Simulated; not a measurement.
# B2HF (triplet): wB97M-V, B2PLYP over vertical spin and charge gaps, def2-QZVPP

Aim: run B2HF (triplet) with these functionals over vertical spin and charge gaps, and hold them against the top wave-function level at the same points.

Program: an electronic-structure code, Gaussian basis. Level of theory: def2-QZVPP, all electrons in the functionals, frozen cores in the correlation of double hybrids and RPA. These are calculated values, not measurements.

The runs, in order: wB97M-V, B2PLYP, at charge 0, triplet; charge 0, singlet; charge 0, quintet; charge 1, doublet; charge 1, quartet.

2 further runs of the same task are left out: 2 set aside as unsound or not needed.

**1. What is computed**

The geometry is a PBE0/def2-TZVP stationary point (not a proven minimum).

4 atoms, charge 0, spin multiplicity 3.

Atoms are counted from 1 here; the program's logs count them from 0.

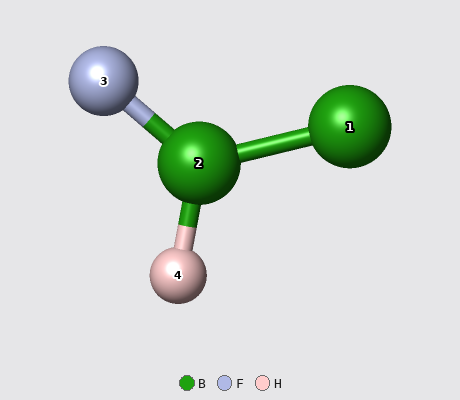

The geometry (boron green, fluorine light blue, hydrogen pink); atoms are numbered from 1 in the order of the file.

Geometry (Å):

```xyz
4

B     0.0000   -0.2860    1.6155
B     0.0000    0.4445    0.1548
F     0.0000   -0.1777   -1.0181
H     0.0000    1.6488    0.2021
```

No dispersion term is added; wB97M-V holds VV10 nonlocal correlation.

The geometry shown and the zero of energy belong to the point charge 0, triplet. The yardstick, UCCSD(T), and other wave-function levels (R restricted, U unrestricted, valence and pair active spaces) come from earlier runs.

**2. wB97M-V, charge 0, triplet**

in.yaml

```yaml
crystal:
  periodic: [false, false, false]
  atoms:
    - {symbol: B, position_ang: [0.000000, -0.285996, 1.615495]}
    - {symbol: B, position_ang: [0.000000, 0.444539, 0.154784]}
    - {symbol: F, position_ang: [0.000000, -0.177695, -1.018097]}
    - {symbol: H, position_ang: [0.000000, 1.648828, 0.202133]}
basis:
  gaussian: {orbitals: "def2-QZVPP.json"}
magnetization: {spin_polarized: true, initial_magnetization: 2}
hamiltonian: {xc: {name: wB97M-V}}
output: {orbitals: {seedname: orbitals}}
```

On the command line:

```bash
dft run in.yaml --threads 1 --pin off --events-out ev --progress --plain --max-ram 2393MiB
```

The program printed:

```text
Functional definition: wB97M-V
  name "wB97M-V"
  cite "Mardirossian & Head-Gordon, J. Chem. Phys. 144, 214110 (2016) doi:10.1063/1.4952647"
  cite "Becke, J. Chem. Phys. 107, 8554 (1997) doi:10.1063/1.475007"
  cite "Vydrov & Van Voorhis, J. Chem. Phys. 133, 244103 (2010) doi:10.1063/1.3521275"
  # Of w^i u^j: cxij and so on, Table III.
  parameter omega = 0.3/bohr
  parameter cx = 0.15
  parameter cx01 = 1.007
  parameter cx10 = 0.259
  parameter css00 = 0.443
  parameter css04 = -1.437
  parameter css10 = -4.535
  parameter css20 = -3.390
  parameter css43 = 4.278
  parameter cos00 = 1.000
  parameter cos10 = 1.358
  parameter cos20 = 2.924
  parameter cos21 = -8.812
  parameter cos60 = -1.390
  parameter cos61 = 9.142
  parameter b = 6.0
  parameter c = 0.01
  gx(w, u) = 1 - cx + cx01*u + cx10*w
  gss(w, u) = css00 + css04*u^4 + css10*w + css20*w^2 + css43*w^4*u^3
  gos(w, u) = cos00 + cos10*w + (cos20 + cos21*u)*w^2 + (cos60 + cos61*u)*w^6
  exchange = spin_sum(e_x_unif_sr(omega)*gx(b97_w, b97_u_x)) + cx*exact_x_sr(omega) + exact_x_lr(omega)
  correlation = spin_sum(e_c_pw_mod_same_spin*gss(b97_w, b97_u_same))
      + integral(e_c_pw_mod_opposite_spin*gos(b97_w_opposite, b97_u_opposite)) + vv10(b, c)
639 factors; their error is unknown
177 factors; integrals over basis functions are off by at most 1.9e-5 eV
mean field evaluation 1: about -4080.7506 eV, gradient 2.0e1 eV
mean field evaluation 2: about -4081.1993 eV, gradient 2.2e1 eV
mean field evaluation 4: about -4082.5443 eV, gradient 1.3e0 eV
mean field evaluation 8: about -4082.5995 eV, gradient 1.5e-1 eV
mean field evaluation 16: about -4082.5997 eV, gradient 7.2e-4 eV
mean field -4082.59968095 eV, -150.0327709896 hartree, gradient 5.2e-5 eV, S^2 2.001726; 1 other end points of the search recorded, 0 dependent functions left out
reference -4082.59972717 eV, -150.0327726881 hartree; 11, 9 occupied and 190, 192 virtual orbitals, 639 factors
Total energy: -4082.59972717 eV, -150.0327726881 hartree
```

It took 17 s on 1 thread of Arm Neoverse V2, shared host; peak memory 0.45 GiB.

From the report: ⟨S²⟩ of the determinant 2.002 (pure triplet: 2.00).

**3. wB97M-V, charge 0, singlet**

in.yaml, as its differences from that of step 2:

```diff
@@ -9,3 +9,3 @@
   gaussian: {orbitals: "def2-QZVPP.json"}
-magnetization: {spin_polarized: true, initial_magnetization: 2}
+magnetization: {spin_polarized: true, initial_magnetization: 0}
 hamiltonian: {xc: {name: wB97M-V}}
```

Launched as before.

The program printed:

```text
Functional definition: wB97M-V
  name "wB97M-V"
  cite "Mardirossian & Head-Gordon, J. Chem. Phys. 144, 214110 (2016) doi:10.1063/1.4952647"
  cite "Becke, J. Chem. Phys. 107, 8554 (1997) doi:10.1063/1.475007"
  cite "Vydrov & Van Voorhis, J. Chem. Phys. 133, 244103 (2010) doi:10.1063/1.3521275"
  # Of w^i u^j: cxij and so on, Table III.
  parameter omega = 0.3/bohr
  parameter cx = 0.15
  parameter cx01 = 1.007
  parameter cx10 = 0.259
  parameter css00 = 0.443
  parameter css04 = -1.437
  parameter css10 = -4.535
  parameter css20 = -3.390
  parameter css43 = 4.278
  parameter cos00 = 1.000
  parameter cos10 = 1.358
  parameter cos20 = 2.924
  parameter cos21 = -8.812
  parameter cos60 = -1.390
  parameter cos61 = 9.142
  parameter b = 6.0
  parameter c = 0.01
  gx(w, u) = 1 - cx + cx01*u + cx10*w
  gss(w, u) = css00 + css04*u^4 + css10*w + css20*w^2 + css43*w^4*u^3
  gos(w, u) = cos00 + cos10*w + (cos20 + cos21*u)*w^2 + (cos60 + cos61*u)*w^6
  exchange = spin_sum(e_x_unif_sr(omega)*gx(b97_w, b97_u_x)) + cx*exact_x_sr(omega) + exact_x_lr(omega)
  correlation = spin_sum(e_c_pw_mod_same_spin*gss(b97_w, b97_u_same))
      + integral(e_c_pw_mod_opposite_spin*gos(b97_w_opposite, b97_u_opposite)) + vv10(b, c)
639 factors; their error is unknown
177 factors; integrals over basis functions are off by at most 1.9e-5 eV
mean field evaluation 1: about -4081.0735 eV, gradient 1.9e1 eV
mean field evaluation 2: about -4081.2754 eV, gradient 2.1e1 eV
mean field evaluation 4: about -4082.3208 eV, gradient 4.8e-1 eV
mean field evaluation 8: about -4082.3198 eV, gradient 1.9e-1 eV
mean field evaluation 16: about -4082.3202 eV, gradient 4.0e-5 eV
mean field evaluation 32: about -4081.0735 eV, gradient 1.9e1 eV
mean field -4082.44610228 eV, -150.0271270776 hartree, gradient 1.5e-5 eV, S^2 0.622510; 7 other end points of the search recorded, 0 dependent functions left out
reference -4082.44614825 eV, -150.0271287667 hartree; 10, 10 occupied and 191, 191 virtual orbitals, 639 factors
Total energy: -4082.44614825 eV, -150.0271287667 hartree
```

Wall time 50 s (1 thread of Arm Neoverse V2, shared host); peak memory 0.6 GiB.

From the report: ⟨S²⟩ of the determinant 0.623 (pure singlet: 0.00). The determinant is far from a pure spin state, so its energy mixes those of several spin states (harmless only where they are near-degenerate, as at dissociation).

From charge 0, triplet: +0.154 eV.

**4. wB97M-V, charge 0, quintet**

in.yaml, as its differences from that of step 3:

```diff
@@ -9,3 +9,3 @@
   gaussian: {orbitals: "def2-QZVPP.json"}
-magnetization: {spin_polarized: true, initial_magnetization: 0}
+magnetization: {spin_polarized: true, initial_magnetization: 4}
 hamiltonian: {xc: {name: wB97M-V}}
```

The command is unchanged.

The program printed:

```text
Functional definition: wB97M-V
  name "wB97M-V"
  cite "Mardirossian & Head-Gordon, J. Chem. Phys. 144, 214110 (2016) doi:10.1063/1.4952647"
  cite "Becke, J. Chem. Phys. 107, 8554 (1997) doi:10.1063/1.475007"
  cite "Vydrov & Van Voorhis, J. Chem. Phys. 133, 244103 (2010) doi:10.1063/1.3521275"
  # Of w^i u^j: cxij and so on, Table III.
  parameter omega = 0.3/bohr
  parameter cx = 0.15
  parameter cx01 = 1.007
  parameter cx10 = 0.259
  parameter css00 = 0.443
  parameter css04 = -1.437
  parameter css10 = -4.535
  parameter css20 = -3.390
  parameter css43 = 4.278
  parameter cos00 = 1.000
  parameter cos10 = 1.358
  parameter cos20 = 2.924
  parameter cos21 = -8.812
  parameter cos60 = -1.390
  parameter cos61 = 9.142
  parameter b = 6.0
  parameter c = 0.01
  gx(w, u) = 1 - cx + cx01*u + cx10*w
  gss(w, u) = css00 + css04*u^4 + css10*w + css20*w^2 + css43*w^4*u^3
  gos(w, u) = cos00 + cos10*w + (cos20 + cos21*u)*w^2 + (cos60 + cos61*u)*w^6
  exchange = spin_sum(e_x_unif_sr(omega)*gx(b97_w, b97_u_x)) + cx*exact_x_sr(omega) + exact_x_lr(omega)
  correlation = spin_sum(e_c_pw_mod_same_spin*gss(b97_w, b97_u_same))
      + integral(e_c_pw_mod_opposite_spin*gos(b97_w_opposite, b97_u_opposite)) + vv10(b, c)
639 factors; their error is unknown
177 factors; integrals over basis functions are off by at most 1.9e-5 eV
mean field evaluation 1: about -4076.4327 eV, gradient 1.2e1 eV
mean field evaluation 2: about -4077.7245 eV, gradient 5.8e0 eV
mean field evaluation 4: about -4078.1148 eV, gradient 2.5e0 eV
mean field evaluation 8: about -4078.2233 eV, gradient 1.9e-1 eV
mean field evaluation 16: about -4078.2244 eV, gradient 3.1e-3 eV
mean field -4078.22444860 eV, -149.8719841663 hartree, gradient 3.9e-5 eV, S^2 6.002823; 0 other end points of the search recorded, 0 dependent functions left out
reference -4078.22449568 eV, -149.8719858962 hartree; 12, 8 occupied and 189, 193 virtual orbitals, 639 factors
Total energy: -4078.22449568 eV, -149.8719858962 hartree
```

It took 13 s on 1 thread of Arm Neoverse V2, shared host; peak memory 0.43 GiB.

From the report: ⟨S²⟩ of the determinant 6.003 (pure quintet: 6.00).

From charge 0, triplet: +4.375 eV.

**5. wB97M-V, charge 1, doublet**

in.yaml, as its differences from that of step 4:

```diff
@@ -9,3 +9,4 @@
   gaussian: {orbitals: "def2-QZVPP.json"}
-magnetization: {spin_polarized: true, initial_magnetization: 4}
+total_charge: 1
+magnetization: {spin_polarized: true, initial_magnetization: 1}
 hamiltonian: {xc: {name: wB97M-V}}
```

The command is unchanged.

The program printed:

```text
Functional definition: wB97M-V
  name "wB97M-V"
  cite "Mardirossian & Head-Gordon, J. Chem. Phys. 144, 214110 (2016) doi:10.1063/1.4952647"
  cite "Becke, J. Chem. Phys. 107, 8554 (1997) doi:10.1063/1.475007"
  cite "Vydrov & Van Voorhis, J. Chem. Phys. 133, 244103 (2010) doi:10.1063/1.3521275"
  # Of w^i u^j: cxij and so on, Table III.
  parameter omega = 0.3/bohr
  parameter cx = 0.15
  parameter cx01 = 1.007
  parameter cx10 = 0.259
  parameter css00 = 0.443
  parameter css04 = -1.437
  parameter css10 = -4.535
  parameter css20 = -3.390
  parameter css43 = 4.278
  parameter cos00 = 1.000
  parameter cos10 = 1.358
  parameter cos20 = 2.924
  parameter cos21 = -8.812
  parameter cos60 = -1.390
  parameter cos61 = 9.142
  parameter b = 6.0
  parameter c = 0.01
  gx(w, u) = 1 - cx + cx01*u + cx10*w
  gss(w, u) = css00 + css04*u^4 + css10*w + css20*w^2 + css43*w^4*u^3
  gos(w, u) = cos00 + cos10*w + (cos20 + cos21*u)*w^2 + (cos60 + cos61*u)*w^6
  exchange = spin_sum(e_x_unif_sr(omega)*gx(b97_w, b97_u_x)) + cx*exact_x_sr(omega) + exact_x_lr(omega)
  correlation = spin_sum(e_c_pw_mod_same_spin*gss(b97_w, b97_u_same))
      + integral(e_c_pw_mod_opposite_spin*gos(b97_w_opposite, b97_u_opposite)) + vv10(b, c)
639 factors; their error is unknown
177 factors; integrals over basis functions are off by at most 1.9e-5 eV
mean field evaluation 1: about -4059.4688 eV, gradient 5.7e1 eV
mean field evaluation 2: about -3821.9191 eV, gradient 1.9e2 eV
mean field evaluation 4: about -4071.9318 eV, gradient 4.0e0 eV
mean field evaluation 8: about -4072.1042 eV, gradient 2.8e-1 eV
mean field evaluation 16: about -4072.1106 eV, gradient 1.1e-2 eV
mean field evaluation 32: about -4073.5402 eV, gradient 2.4e-5 eV
mean field -4073.54020431 eV, -149.6998413636 hartree, gradient 1.3e-5 eV, S^2 0.751278; 3 other end points of the search recorded, 0 dependent functions left out
reference -4073.54024483 eV, -149.6998428527 hartree; 10, 9 occupied and 191, 192 virtual orbitals, 639 factors
Total energy: -4073.54024483 eV, -149.6998428527 hartree
```

Run time: 33 s. Hardware: 1 thread of Arm Neoverse V2, shared host; peak memory 0.48 GiB.

From the report: ⟨S²⟩ of the determinant 0.751 (pure doublet: 0.75).

From charge 0, triplet: +9.059 eV.

**6. wB97M-V, charge 1, quartet**

in.yaml, as its differences from that of step 5:

```diff
@@ -10,3 +10,3 @@
 total_charge: 1
-magnetization: {spin_polarized: true, initial_magnetization: 1}
+magnetization: {spin_polarized: true, initial_magnetization: 3}
 hamiltonian: {xc: {name: wB97M-V}}
```

The command is unchanged.

The program printed:

```text
Functional definition: wB97M-V
  name "wB97M-V"
  cite "Mardirossian & Head-Gordon, J. Chem. Phys. 144, 214110 (2016) doi:10.1063/1.4952647"
  cite "Becke, J. Chem. Phys. 107, 8554 (1997) doi:10.1063/1.475007"
  cite "Vydrov & Van Voorhis, J. Chem. Phys. 133, 244103 (2010) doi:10.1063/1.3521275"
  # Of w^i u^j: cxij and so on, Table III.
  parameter omega = 0.3/bohr
  parameter cx = 0.15
  parameter cx01 = 1.007
  parameter cx10 = 0.259
  parameter css00 = 0.443
  parameter css04 = -1.437
  parameter css10 = -4.535
  parameter css20 = -3.390
  parameter css43 = 4.278
  parameter cos00 = 1.000
  parameter cos10 = 1.358
  parameter cos20 = 2.924
  parameter cos21 = -8.812
  parameter cos60 = -1.390
  parameter cos61 = 9.142
  parameter b = 6.0
  parameter c = 0.01
  gx(w, u) = 1 - cx + cx01*u + cx10*w
  gss(w, u) = css00 + css04*u^4 + css10*w + css20*w^2 + css43*w^4*u^3
  gos(w, u) = cos00 + cos10*w + (cos20 + cos21*u)*w^2 + (cos60 + cos61*u)*w^6
  exchange = spin_sum(e_x_unif_sr(omega)*gx(b97_w, b97_u_x)) + cx*exact_x_sr(omega) + exact_x_lr(omega)
  correlation = spin_sum(e_c_pw_mod_same_spin*gss(b97_w, b97_u_same))
      + integral(e_c_pw_mod_opposite_spin*gos(b97_w_opposite, b97_u_opposite)) + vv10(b, c)
639 factors; their error is unknown
177 factors; integrals over basis functions are off by at most 1.9e-5 eV
mean field evaluation 1: about -4060.2865 eV, gradient 5.4e1 eV
mean field evaluation 2: about -4032.7864 eV, gradient 1.1e2 eV
mean field evaluation 4: about -4070.2731 eV, gradient 3.4e0 eV
mean field evaluation 8: about -4070.3813 eV, gradient 1.1e-1 eV
mean field evaluation 16: about -4070.3813 eV, gradient 1.4e-3 eV
mean field -4070.38130607 eV, -149.5837539947 hartree, gradient 5.4e-5 eV, S^2 3.754551; 1 other end points of the search recorded, 0 dependent functions left out
reference -4070.38134848 eV, -149.5837555530 hartree; 11, 8 occupied and 190, 193 virtual orbitals, 639 factors
Total energy: -4070.38134848 eV, -149.5837555530 hartree
```

Run time: 17 s. Hardware: 1 thread of Arm Neoverse V2, shared host; peak memory 0.44 GiB.

From the report: ⟨S²⟩ of the determinant 3.755 (pure quartet: 3.75).

From charge 0, triplet: +12.218 eV.

(Part 1 of 2 ends here.)
